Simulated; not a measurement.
**Geometry relaxation of Li6ClF6 (part 1 of 3)**

The run: geometry relaxation of Li6ClF6 (slab, 26 atoms in the cell). Method and program: DFT PBE+D3(BJ), scalar-relativistic, plane waves, PAW, no spin polarisation.

The structure derives from an entry of the Crystallography Open Database. The input holds or restrains some coordinates. Forces given for the steps count only the free coordinates. It belongs to a series of runs on one base structure; here: 1 Cl2 a cell, flat, over a bridge F-F site. Figures and captions count atoms from 1; the log counts them from 0 in places.

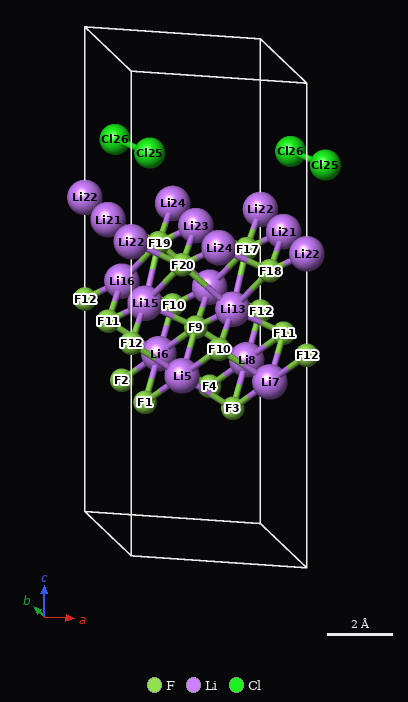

*The structure as given in the input (ball-and-stick view of the cell of the calculation, with the vacuum cut short, seen slightly off an axis; atoms are numbered from 1 in the order of the input). An atom can appear more than once, as a periodic image.*

**Input**
```yaml
crystal:
  lattice:
    - [5.6574267962, 0.0, 0.0]
    - [-2.8287133981, 4.8994753256, 0.0]
    - [0.0, 0.0, 23.774087045]
  atoms:
    - { symbol: F, position: [0.1666666667, 0.3333333333, 0.336500829] }
    - { symbol: F, position: [0.1666666667, 0.8333333333, 0.336500829] }
    - { symbol: F, position: [0.6666666667, 0.3333333333, 0.336500829] }
    - { symbol: F, position: [0.6666666667, 0.8333333333, 0.336500829] }
    - { symbol: Li, position: [0.3333333333, 0.1666666667, 0.385075456] }
    - { symbol: Li, position: [0.3333333333, 0.6666666667, 0.385075456] }
    - { symbol: Li, position: [0.8333333333, 0.1666666667, 0.385075456] }
    - { symbol: Li, position: [0.8333333333, 0.6666666667, 0.385075456] }
    - { symbol: F, position: [0.5, 0.5, 0.4336500829] }
    - { symbol: F, position: [0.5, 0.0, 0.4336500829] }
    - { symbol: F, position: [0.0, 0.5, 0.4336500829] }
    - { symbol: F, position: [0.0, 0.0, 0.4336500829] }
    - { symbol: Li, position: [0.6666666667, 0.3333333333, 0.4704942035] }
    - { symbol: Li, position: [0.6666666667, 0.8333333333, 0.4704942035] }
    - { symbol: Li, position: [0.1666666667, 0.3333333333, 0.4704942035] }
    - { symbol: Li, position: [0.1666666667, 0.8333333333, 0.4704942035] }
    - { symbol: F, position: [0.8333333333, 0.6666666667, 0.5351358633] }
    - { symbol: F, position: [0.8333333333, 0.1666666667, 0.5351358633] }
    - { symbol: F, position: [0.3333333333, 0.6666666667, 0.5351358633] }
    - { symbol: F, position: [0.3333333333, 0.1666666667, 0.5351358633] }
    - { symbol: Li, position: [0.0, 0.5, 0.5709226444] }
    - { symbol: Li, position: [0.0, 0.0, 0.5709226444] }
    - { symbol: Li, position: [0.5, 0.5, 0.5709226444] }
    - { symbol: Li, position: [0.5, 0.0, 0.5709226444] }
    - { symbol: Cl, position: [0.0833333333, 0.9166666667, 0.6971104553] }
    - { symbol: Cl, position: [-0.0419082019, 1.190164873, 0.6971104553] }
basis:
  ecutwfc: 420
kpoints:
  mp_grid: { grid: [3, 3, 1] }
hamiltonian:
  xc: pbe
  dispersion: d3bj
scf:
  occupations: { method: gaussian, width: 0.05 }
output:
  forces: true
  eigenvalues: true
  write_density: true
  write_potential: true
  elf: true
  volumetric_format: npy
relax:
  adjacent_minimum: "off"
  f_tol: 0.04
  max_steps: 100
  constraints: [{ sites: [0, 1, 2, 3, 4, 5, 6, 7, 8, 9, 10, 11] }]
efield:
  axis: 3
  dipole_correction: true
  ramp_width: 0.04
```

Command:
```bash
dft run input.yaml --threads 2 --pin off --max-ram 5120MiB --backend cpu --events-out ev --progress --plain --runs-dir out
```

**What the program printed**
```
Engine: dft, aarch64-unknown-linux-gnu
Pseudopotentials: kind: paw
Pseudopotential: F, paw, valence charge 7, recommended cutoff 420 eV (normal), F.paw
Pseudopotential: Li, paw, valence charge 3, recommended cutoff 420 eV (normal), Li.paw
Pseudopotential: Cl, paw, valence charge 7, recommended cutoff 420 eV (normal), Cl.paw
Functional definition: PBE
  parameter kappa = 0.804
  parameter beta = 0.06672455060314922
  exchange = pbe_x(kappa = kappa, mu = beta*pi^2/3)
  correlation = pbe_c(beta = beta)
Crystal: 26 atoms, lattice volume = 658.980 Å³
Basis set: ecut = 420 eV, 12847 PW (Γ), exchange–correlation on 80×80×320 points (8 copies of the dense FFT grid, shifted against one another)
Bands: 93, of which v1, the nominal top of the filled ones, is band 67 counted from 1 (66 counted from 0)
Symmetry: 1 space group operations
Space group: P1 (ITA 1), of the structure as read, at distance tolerance 8.7e-5 Å
k-points: 5 of 9 (time reversal used)
Non-local potential: F, projectors of the file, l = 0: 2, l = 1: 2, l = 2: 1
Non-local potential: Li, projectors of the file, l = 0: 3, l = 1: 2, l = 2: 1
Non-local potential: Cl, projectors of the file, l = 0: 2, l = 1: 2, l = 2: 2
PAW form: soft (Blöchl's): semilocal exchange-correlation on the pseudo side does not see the compensation charge
PAW one-centre angular grid: F, 110 points (default); XC on 64 Gauss nodes
PAW one-centre angular grid: Li, 110 points (default); XC on 64 Gauss nodes
PAW one-centre angular grid: Cl, 110 points (default); XC on 64 Gauss nodes
Initial density: superposition of atomic densities (neutral atoms: chi_scale 0, normalization atom), corrected by the library's trained network
Initial wavefunctions: pseudopotential atomic-orbital guess
Functional: x = pbe(κ = 0.804, μ = 0.2195149727645171), c = pbe(β = 0.06672455060314922)
SCF iter   1: F=—  HF=-14345.164049 eV  |F-HF|=—  |Δ(HF+E_count)|=         —  Δρ=4.34e-2  dr2=9.05e1  ethr=1.77e-3  p=1.355 e·Å  D=3.72e-1 V/Å  ΔV_dip=-8.84 eV  dr2_dipole=4.96e1  V_vac-E_F(+/−)=3.35/12.20 eV  ⟨swp⟩=10.2  Hψ=2794  notcnv=0  defer=65
efield: sawtooth ramp at fractional position 0.9968 (placed from the atoms, in the widest stretch of the axis that holds none; the zero of the levels goes with the place), width 0.0400; the density the first Hamiltonian is built on has a dipole p = 1.355 e·Å; the dipole correction subtracts the counter field D = 3.72e-1 V/Å, which shifts the + side's vacuum level by -8.84 eV against the − side's; the planar-averaged density in the ramp window peaks in size at 1.3e-5 e/Å³
preconditioner: auto → LDOS  [insulator: Δε(μ)=0.059 eV  Ē_g=12.399 eV  σ=0.050 eV  W_gap=0.53  n_scr=92 (ndim 8)  ℏωp=14.0 eV  f_vac=0.555  D(μ)=22.24/eV (n_scr^D=162)  ε∞_Penn≈2.3  β→1.0]
SCF iter   2: F=—  HF=-16903.991311 eV  |F-HF|=—  |Δ(HF+E_count)|=    2.56e3  Δρ=5.47e-1  dr2=3.32e4  ethr=1.77e-3  p=-20.530 e·Å  D=-5.64e0 V/Å  ΔV_dip=134.03 eV  dr2_dipole=2.96e4  V_vac-E_F(+/−)=123.49/-10.18 eV  ⟨swp⟩=46.0  Hψ=16111  notcnv=33  defer=116  recentre
SCF iter   3: F=—  HF=-14345.813416 eV  |F-HF|=—  |Δ(HF+E_count)|=    2.56e3  Δρ=3.09e-2  dr2=2.75e1  ethr=1.77e-3  p=0.787 e·Å  D=2.16e-1 V/Å  ΔV_dip=-5.14 eV  dr2_dipole=1.32e1  V_vac-E_F(+/−)=6.78/11.93 eV  ⟨swp⟩=18.8  Hψ=6994  notcnv=0  defer=95
SCF iter   4: F=—  HF=-14344.783667 eV  |F-HF|=—  |Δ(HF+E_count)|=    1.03e0  Δρ=2.68e-2  dr2=2.53e1  ethr=1.77e-3  p=0.998 e·Å  D=2.74e-1 V/Å  ΔV_dip=-6.52 eV  dr2_dipole=1.19e1  V_vac-E_F(+/−)=6.09/12.60 eV  ⟨swp⟩=5.6  Hψ=632  notcnv=0  defer=95
SCF iter   5: F=—  HF=-14343.811782 eV  |F-HF|=—  |Δ(HF+E_count)|=   9.72e-1  Δρ=2.04e-2  dr2=1.66e1  ethr=1.77e-3  p=1.085 e·Å  D=2.98e-1 V/Å  ΔV_dip=-7.08 eV  dr2_dipole=7.92e0  V_vac-E_F(+/−)=5.37/12.45 eV  ⟨swp⟩=6.0  Hψ=634  notcnv=0  defer=97
SCF iter   6: F=—  HF=-14343.452882 eV  |F-HF|=—  |Δ(HF+E_count)|=   3.59e-1  Δρ=9.81e-3  dr2=4.73e0  ethr=1.77e-3  p=1.138 e·Å  D=3.12e-1 V/Å  ΔV_dip=-7.43 eV  dr2_dipole=2.78e0  V_vac-E_F(+/−)=4.59/12.02 eV  ⟨swp⟩=8.6  Hψ=873  notcnv=0  defer=94
SCF iter   7: F=—  HF=-14343.375707 eV  |F-HF|=—  |Δ(HF+E_count)|=   7.72e-2  Δρ=1.34e-3  dr2=2.83e-2  ethr=1.77e-3  p=1.061 e·Å  D=2.91e-1 V/Å  ΔV_dip=-6.93 eV  dr2_dipole=7.93e-3  V_vac-E_F(+/−)=4.76/11.69 eV  ⟨swp⟩=2.6  Hψ=544  notcnv=0  defer=92
SCF iter   8: F=—  HF=-14343.374417 eV  |F-HF|=—  |Δ(HF+E_count)|=   1.29e-3  Δρ=2.13e-3  dr2=1.51e-1  ethr=2.11e-5  p=1.039 e·Å  D=2.85e-1 V/Å  ΔV_dip=-6.78 eV  dr2_dipole=4.56e-2  V_vac-E_F(+/−)=4.81/11.59 eV  ⟨swp⟩=5.6  Hψ=678  notcnv=0  defer=94
SCF iter   9: F=—  HF=-14343.375030 eV  |F-HF|=—  |Δ(HF+E_count)|=   6.12e-4  Δρ=2.13e-3  dr2=1.57e-1  ethr=2.11e-5  p=1.036 e·Å  D=2.85e-1 V/Å  ΔV_dip=-6.77 eV  dr2_dipole=4.81e-2  V_vac-E_F(+/−)=4.82/11.59 eV  ⟨swp⟩=3.0  Hψ=644  notcnv=0  defer=92
SCF iter  10: F=—  HF=-14343.384685 eV  |F-HF|=—  |Δ(HF+E_count)|=   9.66e-3  Δρ=5.22e-3  dr2=1.10e0  ethr=2.11e-5  p=0.986 e·Å  D=2.71e-1 V/Å  ΔV_dip=-6.44 eV  dr2_dipole=5.86e-1  V_vac-E_F(+/−)=4.76/11.19 eV  ⟨swp⟩=3.6  Hψ=627  notcnv=0  defer=91  recentre
SCF iter  11: F=—  HF=-14343.375771 eV  |F-HF|=—  |Δ(HF+E_count)|=   8.91e-3  Δρ=2.88e-3  dr2=3.20e-1  ethr=2.11e-5  p=0.977 e·Å  D=2.68e-1 V/Å  ΔV_dip=-6.38 eV  dr2_dipole=1.69e-1  V_vac-E_F(+/−)=4.77/11.15 eV  ⟨swp⟩=1.0  Hψ=502  notcnv=0  defer=91
SCF iter  12: F=—  HF=-14343.377674 eV  |F-HF|=—  |Δ(HF+E_count)|=   1.90e-3  Δρ=3.80e-3  dr2=6.12e-1  ethr=2.11e-5  p=0.971 e·Å  D=2.67e-1 V/Å  ΔV_dip=-6.34 eV  dr2_dipole=3.30e-1  V_vac-E_F(+/−)=4.74/11.08 eV  ⟨swp⟩=2.2  Hψ=390  notcnv=0  defer=91
SCF iter  13: F=—  HF=-14343.372967 eV  |F-HF|=—  |Δ(HF+E_count)|=   4.71e-3  Δρ=3.60e-4  dr2=4.79e-3  ethr=2.11e-5  p=0.959 e·Å  D=2.63e-1 V/Å  ΔV_dip=-6.26 eV  dr2_dipole=2.42e-3  V_vac-E_F(+/−)=4.78/11.04 eV  ⟨swp⟩=3.4  Hψ=449  notcnv=0  defer=91
SCF iter  14: F=—  HF=-14343.372926 eV  |F-HF|=—  |Δ(HF+E_count)|=   4.08e-5  Δρ=1.07e-4  dr2=3.49e-4  ethr=3.57e-6  p=0.960 e·Å  D=2.63e-1 V/Å  ΔV_dip=-6.26 eV  dr2_dipole=1.34e-4  V_vac-E_F(+/−)=4.77/11.04 eV  ⟨swp⟩=1.6  Hψ=441  notcnv=0  defer=91
SCF iter  15: F=—  HF=-14343.372933 eV  |F-HF|=—  |Δ(HF+E_count)|=   7.24e-6  Δρ=9.88e-5  dr2=3.82e-4  ethr=2.60e-7  p=0.960 e·Å  D=2.64e-1 V/Å  ΔV_dip=-6.27 eV  dr2_dipole=2.02e-4  V_vac-E_F(+/−)=4.77/11.04 eV  ⟨swp⟩=2.0  Hψ=579  notcnv=0  defer=91
SCF iter  16: F=-14343.372900 eV  HF=-14343.372936 eV  |F-HF|=3.54e-5  |Δ(HF+E_count)|=   2.72e-6  Δρ=3.05e-5  dr2=2.62e-5  ethr=2.99e-8  p=0.960 e·Å  D=2.64e-1 V/Å  ΔV_dip=-6.27 eV  dr2_dipole=1.25e-5  V_vac-E_F(+/−)=4.77/11.04 eV  ⟨swp⟩=43.2  Hψ=7659  notcnv=0
SCF 1 converged in 16 iterations: F = -14343.372900 eV  dr2 = 2.62e-5
  greatest PAW one-centre occupation: 1.000 electrons in one spin orbital (limit 2), on the Li atom at site 22 (counted from 0), in its partial waves of l = 0
relax step   1: F+E_penalty+E_count = -14343.37290038 eV  Δ(F+E_penalty+E_count) = +0.000e0 eV  max|allowed force component| = 3.229e0 eV/Å  Δτ_max = 0.0000 Å  (16 SCF iters, dr2 threshold 4.00e-5 eV, accepted)
Initial density: handed on by an earlier stage of this run
Initial wavefunctions: those handed on with the density
SCF iter   1: F=—  HF=-14345.259508 eV  |F-HF|=—  |Δ(HF+E_count)|=         —  Δρ=2.05e-2  dr2=1.55e1  ethr=3.10e-3  p=0.960 e·Å  D=2.64e-1 V/Å  ΔV_dip=-6.27 eV  dr2_dipole=7.61e0  V_vac-E_F(+/−)=4.95/11.21 eV  ⟨swp⟩=5.8  Hψ=1196  notcnv=0  defer=76
efield: sawtooth ramp at fractional position 0.9968 (handed on by an earlier solve), width 0.0400; the density the first Hamiltonian is built on has a dipole p = 0.960 e·Å; the dipole correction subtracts the counter field D = 2.64e-1 V/Å, which shifts the + side's vacuum level by -6.27 eV against the − side's; the planar-averaged density in the ramp window peaks in size at 2.5e-7 e/Å³
preconditioner: auto → LDOS  [insulator: Δε(μ)=0.168 eV  Ē_g=12.950 eV  σ=0.050 eV  W_gap=0.84  n_scr=92 (ndim 8)  ℏωp=14.0 eV  f_vac=0.556  D(μ)=9.71/eV (n_scr^D=54)  ε∞_Penn≈2.2  β→1.0]
SCF iter   2: F=—  HF=-14440.363578 eV  |F-HF|=—  |Δ(HF+E_count)|=    9.51e1  Δρ=1.17e-1  dr2=1.64e3  ethr=3.10e-3  p=-2.633 e·Å  D=-7.23e-1 V/Å  ΔV_dip=17.19 eV  dr2_dipole=8.83e2  V_vac-E_F(+/−)=17.02/-0.14 eV  ⟨swp⟩=17.2  Hψ=2412  notcnv=0  defer=101  recentre
SCF iter   3: F=—  HF=-14344.713366 eV  |F-HF|=—  |Δ(HF+E_count)|=    9.57e1  Δρ=5.87e-3  dr2=8.17e-1  ethr=3.10e-3  p=0.861 e·Å  D=2.36e-1 V/Å  ΔV_dip=-5.62 eV  dr2_dipole=2.45e-1  V_vac-E_F(+/−)=5.74/11.37 eV  ⟨swp⟩=5.4  Hψ=1447  notcnv=0  defer=105
SCF iter   4: F=—  HF=-14344.878015 eV  |F-HF|=—  |Δ(HF+E_count)|=   1.65e-1  Δρ=2.60e-2  dr2=2.32e1  ethr=6.10e-4  p=0.812 e·Å  D=2.23e-1 V/Å  ΔV_dip=-5.30 eV  dr2_dipole=1.16e1  V_vac-E_F(+/−)=5.93/11.24 eV  ⟨swp⟩=3.8  Hψ=950  notcnv=0  defer=101  recentre
SCF iter   5: F=—  HF=-14344.706469 eV  |F-HF|=—  |Δ(HF+E_count)|=   1.72e-1  Δρ=4.29e-3  dr2=8.29e-1  ethr=6.10e-4  p=0.906 e·Å  D=2.49e-1 V/Å  ΔV_dip=-5.92 eV  dr2_dipole=4.06e-1  V_vac-E_F(+/−)=5.25/11.16 eV  ⟨swp⟩=1.6  Hψ=540  notcnv=0  defer=101
SCF iter   6: F=—  HF=-14344.862988 eV  |F-HF|=—  |Δ(HF+E_count)|=   1.57e-1  Δρ=1.64e-2  dr2=1.14e1  ethr=6.10e-4  p=0.939 e·Å  D=2.58e-1 V/Å  ΔV_dip=-6.13 eV  dr2_dipole=5.87e0  V_vac-E_F(+/−)=5.03/11.15 eV  ⟨swp⟩=2.0  Hψ=483  notcnv=0  defer=101  recentre
SCF iter   7: F=—  HF=-14344.694661 eV  |F-HF|=—  |Δ(HF+E_count)|=   1.68e-1  Δρ=4.36e-3  dr2=7.19e-1  ethr=6.10e-4  p=0.891 e·Å  D=2.45e-1 V/Å  ΔV_dip=-5.81 eV  dr2_dipole=3.62e-1  V_vac-E_F(+/−)=5.26/11.07 eV  ⟨swp⟩=1.2  Hψ=501  notcnv=0  defer=101
SCF iter   8: F=—  HF=-14344.684424 eV  |F-HF|=—  |Δ(HF+E_count)|=   1.02e-2  Δρ=4.09e-3  dr2=6.65e-1  ethr=5.36e-4  p=0.880 e·Å  D=2.42e-1 V/Å  ΔV_dip=-5.74 eV  dr2_dipole=3.39e-1  V_vac-E_F(+/−)=5.31/11.05 eV  ⟨swp⟩=1.0  Hψ=399  notcnv=0  defer=101
SCF iter   9: F=—  HF=-14344.654203 eV  |F-HF|=—  |Δ(HF+E_count)|=   3.02e-2  Δρ=3.60e-3  dr2=5.90e-1  ethr=4.96e-4  p=0.860 e·Å  D=2.36e-1 V/Å  ΔV_dip=-5.62 eV  dr2_dipole=3.10e-1  V_vac-E_F(+/−)=5.46/11.07 eV  ⟨swp⟩=2.0  Hψ=377  notcnv=0  defer=101
SCF iter  10: F=—  HF=-14344.640920 eV  |F-HF|=—  |Δ(HF+E_count)|=   1.33e-2  Δρ=3.53e-3  dr2=5.54e-1  ethr=4.40e-4  p=0.847 e·Å  D=2.33e-1 V/Å  ΔV_dip=-5.53 eV  dr2_dipole=2.89e-1  V_vac-E_F(+/−)=5.52/11.05 eV  ⟨swp⟩=1.2  Hψ=501  notcnv=0  defer=101
SCF iter  11: F=—  HF=-14344.611136 eV  |F-HF|=—  |Δ(HF+E_count)|=   2.98e-2  Δρ=1.00e-3  dr2=5.12e-2  ethr=4.13e-4  p=0.818 e·Å  D=2.25e-1 V/Å  ΔV_dip=-5.34 eV  dr2_dipole=2.65e-2  V_vac-E_F(+/−)=5.70/11.04 eV  ⟨swp⟩=1.2  Hψ=403  notcnv=0  defer=101
SCF iter  12: F=—  HF=-14344.618356 eV  |F-HF|=—  |Δ(HF+E_count)|=   7.22e-3  Δρ=5.86e-3  dr2=1.42e0  ethr=3.82e-5  p=0.808 e·Å  D=2.22e-1 V/Å  ΔV_dip=-5.28 eV  dr2_dipole=7.36e-1  V_vac-E_F(+/−)=5.75/11.02 eV  ⟨swp⟩=1.0  Hψ=500  notcnv=0  defer=101
SCF iter  13: F=—  HF=-14344.625493 eV  |F-HF|=—  |Δ(HF+E_count)|=   7.14e-3  Δρ=3.35e-3  dr2=5.19e-1  ethr=3.82e-5  p=0.833 e·Å  D=2.29e-1 V/Å  ΔV_dip=-5.44 eV  dr2_dipole=2.72e-1  V_vac-E_F(+/−)=5.61/11.05 eV  ⟨swp⟩=1.2  Hψ=368  notcnv=0  defer=101
SCF iter  14: F=—  HF=-14344.615770 eV  |F-HF|=—  |Δ(HF+E_count)|=   9.72e-3  Δρ=4.58e-3  dr2=9.09e-1  ethr=3.82e-5  p=0.807 e·Å  D=2.22e-1 V/Å  ΔV_dip=-5.27 eV  dr2_dipole=4.75e-1  V_vac-E_F(+/−)=5.75/11.02 eV  ⟨swp⟩=1.6  Hψ=538  notcnv=0  defer=102
SCF iter  15: F=—  HF=-14344.611847 eV  |F-HF|=—  |Δ(HF+E_count)|=   3.92e-3  Δρ=1.82e-3  dr2=1.40e-1  ethr=3.82e-5  p=0.811 e·Å  D=2.23e-1 V/Å  ΔV_dip=-5.30 eV  dr2_dipole=7.31e-2  V_vac-E_F(+/−)=5.73/11.03 eV  ⟨swp⟩=1.2  Hψ=386  notcnv=0  defer=101
SCF iter  16: F=—  HF=-14344.612383 eV  |F-HF|=—  |Δ(HF+E_count)|=   5.36e-4  Δρ=2.33e-3  dr2=2.34e-1  ethr=3.82e-5  p=0.811 e·Å  D=2.23e-1 V/Å  ΔV_dip=-5.29 eV  dr2_dipole=1.22e-1  V_vac-E_F(+/−)=5.73/11.02 eV  ⟨swp⟩=1.0  Hψ=364  notcnv=0  defer=101
SCF iter  17: F=—  HF=-14344.611136 eV  |F-HF|=—  |Δ(HF+E_count)|=   1.25e-3  Δρ=8.00e-5  dr2=4.25e-5  ethr=3.82e-5  p=0.815 e·Å  D=2.24e-1 V/Å  ΔV_dip=-5.32 eV  dr2_dipole=5.48e-9  V_vac-E_F(+/−)=5.71/11.03 eV  ⟨swp⟩=1.0  Hψ=364  notcnv=0  defer=101
SCF iter  18: F=—  HF=-14344.611228 eV  |F-HF|=—  |Δ(HF+E_count)|=   9.19e-5  Δρ=4.89e-4  dr2=1.02e-2  ethr=3.17e-8  p=0.814 e·Å  D=2.23e-1 V/Å  ΔV_dip=-5.31 eV  dr2_dipole=5.27e-3  V_vac-E_F(+/−)=5.72/11.03 eV  ⟨swp⟩=29.8  Hψ=6036  notcnv=0
SCF iter  19: F=—  HF=-14344.611181 eV  |F-HF|=—  |Δ(HF+E_count)|=   4.69e-5  Δρ=8.73e-5  dr2=2.51e-4  ethr=3.17e-8  p=0.814 e·Å  D=2.24e-1 V/Å  ΔV_dip=-5.32 eV  dr2_dipole=1.22e-4  V_vac-E_F(+/−)=5.71/11.03 eV  ⟨swp⟩=1.0  Hψ=364  notcnv=0
SCF iter  20: F=-14344.611186 eV  HF=-14344.611190 eV  |F-HF|=4.19e-6  |Δ(HF+E_count)|=   8.97e-6  Δρ=3.51e-5  dr2=1.82e-5  ethr=3.17e-8  p=0.814 e·Å  D=2.24e-1 V/Å  ΔV_dip=-5.32 eV  dr2_dipole=5.91e-6  V_vac-E_F(+/−)=5.71/11.03 eV  ⟨swp⟩=17.0  Hψ=3911  notcnv=0
SCF 2 converged in 20 iterations: F = -14344.611186 eV  dr2 = 1.82e-5
  greatest PAW one-centre occupation: 1.000 electrons in one spin orbital (limit 2), on the Li atom at site 23 (counted from 0), in its partial waves of l = 0
relax step   2: F+E_penalty+E_count = -14344.61118585 eV  Δ(F+E_penalty+E_count) = -1.238e0 eV  max|allowed force component| = 2.865e0 eV/Å  Δτ_max = 0.1932 Å  (20 SCF iters, dr2 threshold 1.00e-4 eV, accepted)
[... from here on the SCF iterations and repeated set-up lines of each step are left out, up to the last step ...]
SCF 3 converged in 12 iterations: F = -14345.767889 eV  dr2 = 7.43e-7
```

The PBE+D3(BJ) relaxation behind this (26 atoms in its input) took 9.2 min on 2 threads of Arm Neoverse V1, with a peak memory of 1.4 GiB. The host was shared, and the program was a development build.
